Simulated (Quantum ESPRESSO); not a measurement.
# Bands by layer and vacuum level of the (100) face of NaBi (slab Na3Bi2)

Wanted: the bands by layer, the work function or ionisation potential, and valence spectra of the (100) face of NaBi (slab Na3Bi2).

Calculated with Quantum ESPRESSO 7.5; DFT, PBEsol, plane waves, norm-conserving PseudoDojo pseudopotentials, scalar-relativistic, in the first sound run; inputs show where later runs differ.

**1. Starting point**

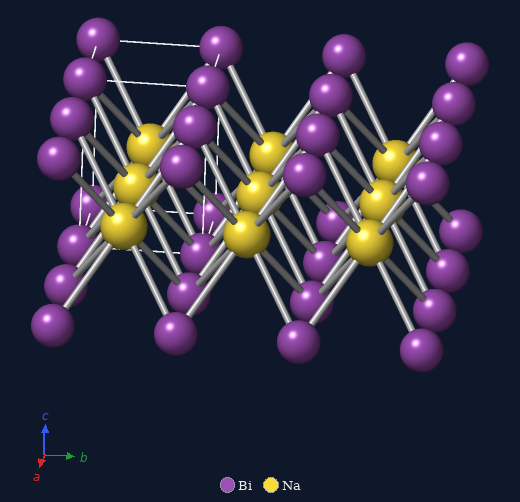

The cell as given, slightly off an axis (bismuth purple, sodium yellow). 3×3×1 cells are drawn. Some periodic images of atoms are drawn too.

As a file:

```cif
data_structure
_symmetry_space_group_name_H-M 'P 1'
_symmetry_Int_Tables_number 1
_cell_length_a 3.4052
_cell_length_b 3.4052
_cell_length_c 4.8671
_cell_angle_alpha 90.000
_cell_angle_beta 90.000
_cell_angle_gamma 90.000
_cell_volume 56.44
loop_
_atom_site_label
_atom_site_type_symbol
_atom_site_fract_x
_atom_site_fract_y
_atom_site_fract_z
_atom_site_occupancy
Bi1 Bi 0.00000 0.00000 0.00000 1
Na2 Na 0.50000 0.50000 0.50000 1
```

**2. The crystal that the slab is cut from**

The crystal itself, as given and without relaxation, is the reference for what the surface changes.

File scf.in:

```
&control
  calculation = 'scf'
  prefix = 'pes'
  outdir = './tmp'
  pseudo_dir = './pp'
  tprnfor = .true.
  tstress = .true.
/
&system
  ibrav = 0
  nat = 2
  ntyp = 2
  ecutwfc = 88.0
  ecutrho = 352.0
  occupations = 'smearing'
  nbnd = 16
  smearing = 'fd'
  degauss = 0.00367
/
&electrons
  conv_thr = 2e-09
  mixing_beta = 0.5
  electron_maxstep = 120
/
ATOMIC_SPECIES
Bi 208.9804 Bi.upf
Na 22.9898 Na.upf
CELL_PARAMETERS angstrom
 3.405203620 0.000000000 0.000000000
 0.000000000 3.405203620 0.000000000
 0.000000000 0.000000000 4.867138620
ATOMIC_POSITIONS crystal
Bi 0.000000000 0.000000000 0.000000000
Na 0.500000000 0.500000000 0.500000000
K_POINTS automatic
8 8 6 0 0 0
```

Run with:

```sh
> OMP_NUM_THREADS=1 mpirun -n 8 pw.x -nk 8 -in scf.in > scf.out
```

Log:

```text
Program PWSCF v.7.5 starts

     This program is part of the open-source Quantum ESPRESSO suite
     for quantum simulation of materials; please cite
         "P. Giannozzi et al., J. Phys.:Condens. Matter 21 395502 (2009);
         "P. Giannozzi et al., J. Phys.:Condens. Matter 29 465901 (2017);
         "P. Giannozzi et al., J. Chem. Phys. 152 154105 (2020);
          URL
     in publications or presentations arising from this work. More details at

     Parallel version (MPI & OpenMP), running on       8 processor cores
     Number of MPI processes:                 8
     Threads/MPI process:                     1

     MPI processes distributed on     1 nodes
     171930 MiB available memory on the printing compute node when the environment starts

     Current dimensions of program PWSCF are:
     Max number of different atomic species (ntypx) = 10
     Max number of k-points (npk) =  40000
     Max angular momentum in pseudopotentials (lmaxx) =  4
     Message from routine setup:
     using ibrav=0 with symmetry is DISCOURAGED, use correct ibrav instead

     K-points division:     npool     =       8
     Subspace diagonalization in iterative solution of the eigenvalue problem:
     a serial algorithm will be used

     G-vector sticks info
     --------------------
     sticks:   dense  smooth     PW     G-vecs:    dense   smooth      PW
     Sum        1161    1161    341                42415    42415    6745

     Using Slab Decomposition

     bravais-lattice index     =            0
     lattice parameter (alat)  =       6.4349  a.u.
     unit-cell volume          =     380.8522 (a.u.)^3
     number of atoms/cell      =            2
     number of atomic types    =            2
     number of electrons       =        24.00
     number of Kohn-Sham states=           16
     kinetic-energy cutoff     =      88.0000  Ry
     charge density cutoff     =     352.0000  Ry
     scf convergence threshold =      2.0E-09
     mixing beta               =       0.5000
     number of iterations used =            8  plain     mixing
     Exchange-correlation= PBESOL
                           (   1   4  10   8   0   0   0)

     celldm(1)=   6.434902  celldm(2)=   0.000000  celldm(3)=   0.000000
     celldm(4)=   0.000000  celldm(5)=   0.000000  celldm(6)=   0.000000

     crystal axes: (cart. coord. in units of alat)
               a(1) = (   1.000000   0.000000   0.000000 )
               a(2) = (   0.000000   1.000000   0.000000 )
               a(3) = (   0.000000   0.000000   1.429324 )

     reciprocal axes: (cart. coord. in units 2 pi/alat)
               b(1) = (  1.000000  0.000000  0.000000 )
               b(2) = (  0.000000  1.000000  0.000000 )
               b(3) = (  0.000000  0.000000  0.699632 )

     PseudoPot. # 1 for Bi read from file:
     ./pp/Bi.upf
     Pseudo is Norm-conserving + core correction, Zval = 15.0
     Generated using ONCVPSP code by D. R. Hamann
     Using radial grid of 1472 points,  6 beta functions with:
                l(1) =   0
                l(2) =   0
                l(3) =   1
                l(4) =   1
                l(5) =   2
                l(6) =   2

     PseudoPot. # 2 for Na read from file:
     ./pp/Na.upf
     Pseudo is Norm-conserving, Zval =  9.0
     Generated using ONCVPSP code by D. R. Hamann
     Using radial grid of 2016 points,  4 beta functions with:
                l(1) =   0
                l(2) =   0
                l(3) =   1
                l(4) =   1

     atomic species   valence    mass     pseudopotential
     Bi               15.00   208.98040     Bi( 1.00)
     Na                9.00    22.98980     Na( 1.00)

     16 Sym. Ops., with inversion, found

   Cartesian axes

     site n.     atom                  positions (alat units)
         1        Bi     tau(   1) = (   0.0000000   0.0000000   0.0000000  )
         2        Na     tau(   2) = (   0.5000000   0.5000000   0.7146619  )

     number of k points=    60  Fermi-Dirac smearing, width (Ry)=  0.0037
                       cart. coord. in units 2pi/alat
        k(    1) = (   0.0000000   0.0000000   0.0000000), wk =   0.0052083
        k(    2) = (   0.0000000   0.0000000   0.1166053), wk =   0.0104167
        k(    3) = (   0.0000000   0.0000000   0.2332105), wk =   0.0104167
        k(    4) = (   0.0000000   0.0000000  -0.3498158), wk =   0.0052083
        k(    5) = (   0.0000000   0.1250000   0.0000000), wk =   0.0208333
        k(    6) = (   0.0000000   0.1250000   0.1166053), wk =   0.0416667
        k(    7) = (   0.0000000   0.1250000   0.2332105), wk =   0.0416667
        k(    8) = (   0.0000000   0.1250000  -0.3498158), wk =   0.0208333
        k(    9) = (   0.0000000   0.2500000   0.0000000), wk =   0.0208333
        k(   10) = (   0.0000000   0.2500000   0.1166053), wk =   0.0416667
        k(   11) = (   0.0000000   0.2500000   0.2332105), wk =   0.0416667
        k(   12) = (   0.0000000   0.2500000  -0.3498158), wk =   0.0208333
        k(   13) = (   0.0000000   0.3750000   0.0000000), wk =   0.0208333
        k(   14) = (   0.0000000   0.3750000   0.1166053), wk =   0.0416667
        k(   15) = (   0.0000000   0.3750000   0.2332105), wk =   0.0416667
        k(   16) = (   0.0000000   0.3750000  -0.3498158), wk =   0.0208333
[...]
k(   53) = (   0.3750000  -0.5000000   0.0000000), wk =   0.0208333
        k(   54) = (   0.3750000  -0.5000000   0.1166053), wk =   0.0416667
        k(   55) = (   0.3750000  -0.5000000   0.2332105), wk =   0.0416667
        k(   56) = (   0.3750000  -0.5000000  -0.3498158), wk =   0.0208333
        k(   57) = (  -0.5000000  -0.5000000   0.0000000), wk =   0.0052083
        k(   58) = (  -0.5000000  -0.5000000   0.1166053), wk =   0.0104167
        k(   59) = (  -0.5000000  -0.5000000   0.2332105), wk =   0.0104167
        k(   60) = (  -0.5000000  -0.5000000  -0.3498158), wk =   0.0052083

     Dense  grid:    42415 G-vectors     FFT dimensions: (  40,  40,  60)

     Estimated max dynamical RAM per process >      47.54 MB

     Estimated total dynamical RAM >     307.86 MB

     Initial potential from superposition of free atoms

     starting charge      23.9928, renormalised to      24.0000
     Starting wfcs are   14 randomized atomic wfcs +    2 random wfcs

     total cpu time spent up to now is        0.5 secs

     per-process dynamical memory:    37.7 Mb

     Self-consistent Calculation

     iteration #  1     ecut=    88.00 Ry     beta= 0.50
     Davidson diagonalization with overlap
     ethr =  1.00E-02,  avg # of iterations =  3.8

[...]
k = 0.0000 0.0000 0.0000 (  5343 PWs)   bands (ev):

   -44.5396 -16.6311 -16.6246 -16.6246 -14.9543 -14.7811 -14.7531 -14.7221
   -14.7221  -4.2680   5.6871   8.1228  10.6434  10.6434  13.8821  14.4557

          k = 0.0000 0.0000 0.1166 (  5339 PWs)   bands (ev):

   -44.5396 -16.6319 -16.6248 -16.6248 -14.9543 -14.7801 -14.7531 -14.7220
   -14.7220  -4.2239   4.8282   9.4455  10.6848  10.6848  13.9824  14.6027

          k = 0.0000 0.0000 0.2332 (  5336 PWs)   bands (ev):

   -44.5396 -16.6333 -16.6252 -16.6252 -14.9542 -14.7782 -14.7530 -14.7217
   -14.7217  -4.1316   3.8451  10.7717  10.7717  11.8028  14.2073  15.0412

          k = 0.0000 0.0000-0.3498 (  5308 PWs)   bands (ev):

   -44.5396 -16.6341 -16.6253 -16.6253 -14.9542 -14.7773 -14.7530 -14.7216
   -14.7216  -4.0832   3.4768  10.8172  10.8172  13.8025  14.1424  15.6156

          k = 0.0000 0.1250 0.0000 (  5343 PWs)   bands (ev):

   -44.5393 -16.6323 -16.6306 -16.6240 -14.9351 -14.7716 -14.7609 -14.7308
   -14.7213  -4.1017   5.8680   8.0718   9.0185  10.8256  14.3199  16.1796

          k = 0.0000 0.1250 0.1166 (  5329 PWs)   bands (ev):

   -44.5393 -16.6325 -16.6311 -16.6242 -14.9350 -14.7707 -14.7609 -14.7308
   -14.7212  -4.0592   5.0169   8.6506   9.8188  10.8686  14.4203  15.6269

          k = 0.0000 0.1250 0.2332 (  5320 PWs)   bands (ev):

   -44.5393 -16.6329 -16.6320 -16.6244 -14.9350 -14.7689 -14.7610 -14.7310
   -14.7211  -3.9702   4.0448   8.8860  10.9590  12.0745  14.4751  14.9768

          k = 0.0000 0.1250-0.3498 (  5304 PWs)   bands (ev):

   -44.5393 -16.6329 -16.6326 -16.6246 -14.9349 -14.7679 -14.7610 -14.7311
   -14.7210  -3.9235   3.6809   8.9704  11.0065  13.9506  14.5430  14.6591

          k = 0.0000 0.2500 0.0000 (  5301 PWs)   bands (ev):

[...]
k = 0.0000 0.2500 0.1166 (  5318 PWs)   bands (ev):

[...]
k = 0.0000 0.2500 0.2332 (  5320 PWs)   bands (ev):

[...]
k = 0.0000 0.2500-0.3498 (  5330 PWs)   bands (ev):

[...]
k = 0.0000 0.3750 0.0000 (  5303 PWs)   bands (ev):

[...]
k = 0.0000 0.3750 0.1166 (  5307 PWs)   bands (ev):

[...]
k = 0.0000 0.3750 0.2332 (  5302 PWs)   bands (ev):

[...]
k = 0.0000 0.3750-0.3498 (  5310 PWs)   bands (ev):

[...]
k = 0.0000-0.5000 0.0000 (  5316 PWs)   bands (ev):

[...]
k = 0.0000-0.5000 0.1166 (  5294 PWs)   bands (ev):

[...]
k = 0.0000-0.5000 0.2332 (  5314 PWs)   bands (ev):

[...]
k = 0.0000-0.5000-0.3498 (  5280 PWs)   bands (ev):

[...]
k = 0.1250 0.1250 0.0000 (  5341 PWs)   bands (ev):

[...]
k = 0.1250 0.1250 0.1166 (  5318 PWs)   bands (ev):

[...]
k = 0.1250 0.1250 0.2332 (  5318 PWs)   bands (ev):

[...]
k = 0.1250 0.1250-0.3498 (  5324 PWs)   bands (ev):

[...]
k = 0.1250 0.2500 0.0000 (  5301 PWs)   bands (ev):

[...]
k = 0.1250 0.2500-0.3498 (  5310 PWs)   bands (ev):

[...]
k = 0.1250 0.3750-0.3498 (  5308 PWs)   bands (ev):

[...]
k = 0.1250-0.5000 0.0000 (  5316 PWs)   bands (ev):

[...]
k = 0.1250-0.5000 0.1166 (  5310 PWs)   bands (ev):

[...]
k = 0.1250-0.5000 0.2332 (  5298 PWs)   bands (ev):

[...]
k = 0.1250-0.5000-0.3498 (  5304 PWs)   bands (ev):

[...]
k = 0.2500 0.2500 0.1166 (  5316 PWs)   bands (ev):

[...]
k = 0.2500 0.2500 0.2332 (  5308 PWs)   bands (ev):

[...]
k = 0.2500 0.2500-0.3498 (  5314 PWs)   bands (ev):

[...]
k = 0.2500 0.3750 0.0000 (  5298 PWs)   bands (ev):

[...]
k = 0.2500 0.3750 0.1166 (  5300 PWs)   bands (ev):

[...]
k = 0.2500 0.3750 0.2332 (  5304 PWs)   bands (ev):

[...]
k = 0.2500 0.3750-0.3498 (  5296 PWs)   bands (ev):

[...]
k = 0.2500-0.5000 0.0000 (  5312 PWs)   bands (ev):

[...]
k = 0.2500-0.5000 0.1166 (  5310 PWs)   bands (ev):

[...]
k = 0.2500-0.5000 0.2332 (  5310 PWs)   bands (ev):

[...]
k = 0.2500-0.5000-0.3498 (  5300 PWs)   bands (ev):

[...]
k = 0.3750 0.3750 0.0000 (  5320 PWs)   bands (ev):

[...]
k = 0.3750 0.3750 0.1166 (  5300 PWs)   bands (ev):

[...]
k = 0.3750 0.3750 0.2332 (  5302 PWs)   bands (ev):

[...]
k = 0.3750 0.3750-0.3498 (  5310 PWs)   bands (ev):

[...]
k = 0.3750-0.5000 0.0000 (  5310 PWs)   bands (ev):

[...]
k = 0.3750-0.5000 0.1166 (  5306 PWs)   bands (ev):

[...]
k = 0.3750-0.5000 0.2332 (  5304 PWs)   bands (ev):

[...]
k = 0.3750-0.5000-0.3498 (  5316 PWs)   bands (ev):

[...]
k =-0.5000-0.5000 0.0000 (  5292 PWs)   bands (ev):

   -44.5349 -16.6683 -16.6683 -16.6192 -14.8746 -14.7775 -14.7775 -14.6734
   -14.6652  -1.2076   5.1270   5.1270   9.2294  10.0952  13.3348  14.0610

          k =-0.5000-0.5000 0.1166 (  5276 PWs)   bands (ev):

   -44.5349 -16.6687 -16.6687 -16.6200 -14.8738 -14.7771 -14.7771 -14.6724
   -14.6652  -1.1788   5.1787   5.1787   8.6361  10.2173  12.6370  12.6370

          k =-0.5000-0.5000 0.2332 (  5284 PWs)   bands (ev):

   -44.5349 -16.6696 -16.6696 -16.6216 -14.8723 -14.7763 -14.7763 -14.6705
   -14.6652  -1.1192   5.2890   5.2890   7.8155  10.5163  11.5997  11.5997

          k =-0.5000-0.5000-0.3498 (  5280 PWs)   bands (ev):

   -44.5349 -16.6700 -16.6700 -16.6224 -14.8715 -14.7759 -14.7759 -14.6695
   -14.6652  -1.0884   5.3482   5.3482   7.4919  10.7123  11.2282  11.2282

     the Fermi energy is     7.6120 ev

!    total energy              =    -255.16888728 Ry
     estimated scf accuracy    <          7.9E-10 Ry
     smearing contrib. (-TS)   =      -0.00052272 Ry
     internal energy E=F+TS    =    -255.16836456 Ry

     The total energy is F=E-TS. E is the sum of the following terms:
     one-electron contribution =    -118.58892493 Ry
     hartree contribution      =      68.87646860 Ry
     xc contribution           =     -56.46719209 Ry
     ewald contribution        =    -148.98871615 Ry

     convergence has been achieved in   7 iterations

     Forces acting on atoms (cartesian axes, Ry/au):

     atom    1 type  1   force =     0.00000000    0.00000000    0.00000000
     atom    2 type  2   force =     0.00000000    0.00000000    0.00000000

     Total force =     0.000000     Total SCF correction =     0.000000

     Computing stress (Cartesian axis) and pressure

          total   stress  (Ry/bohr**3)                   (kbar)     P=       -6.05
  -0.00004454   0.00000000   0.00000000           -6.55        0.00        0.00
   0.00000000  -0.00004454   0.00000000            0.00       -6.55        0.00
   0.00000000   0.00000000  -0.00003422            0.00        0.00       -5.03

     XML data file, charge density, pseudopotentials, collected wavefunctions

     Called by init_run:

     Called by electrons:

     Called by c_bands:

     Called by *egterg:

     Called by h_psi:
                                        0.00s GPU  (     244 calls)

     General routines

     Parallel routines

=------------------------------------------------------------------------------=
   JOB DONE.
=------------------------------------------------------------------------------=
```

Elapsed: 7.3 s, on 8 MPI ranks of Arm Neoverse V2, shared host; 55 s of CPU time.

This step gave:

| Item | Value |
| --- | --- |
| free energy | -3471.7496 eV |
| Fermi energy | 7.612 eV |
| pressure | -0.605 GPa |

The run ends at a pressure of -0.60 GPa.

[end of part 1 of 7]

[Logs are printed without paths, hosts, clocks, repeated set-up lines and the standing remarks that a program may print on its own settings, such as how far it seeks lower states.]

[Hosts, paths, dates, database ids (printed as entryN), source tags and the programs' standing remarks are cut or masked in the printed files.]

[Maps of the electrostatic potential energy from the unnamed code leave out the sawtooth potential of an applied field or a dipole correction, so their vacuum need not be flat; work functions include it.]
